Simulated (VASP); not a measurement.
# Where the states of Cd lie

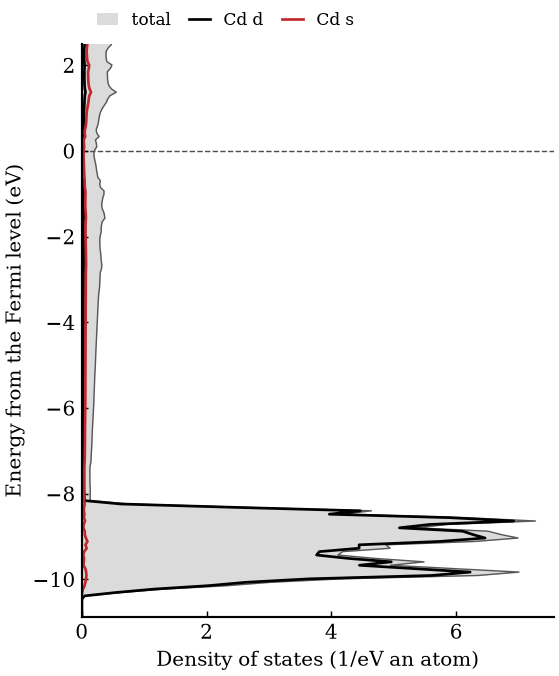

Cadmium (Cd) in the hexagonal space group P6₃/mmc, with a = 2.916 Å and c = 5.395 Å. Computed with LDA in VASP (15 × 15 × 7 k-points). The cell was relaxed with LDA. Zero is the Fermi level.

The density of states at the Fermi level is 0.20 per eV and atom. From about −10.4 eV up to zero the filled states follow one another without a break and hold 12 electrons an atom; taken together they are mostly Cd d (about 80 %). Of the uppermost eV alone Cd d makes up only about 10 %. The curves by orbital and the shares of the total count only what lies inside spheres round the atoms; the rest lies between them. Spin–orbit coupling isn't included.

Run time: 29 s on 2 MPI ranks of AMD EPYC 7R43 (Zen 3), shared host (VASP, SCF and DOS, LDA, Cd, 2 atoms, k-mesh 15×15×7, cutoff 400 eV).
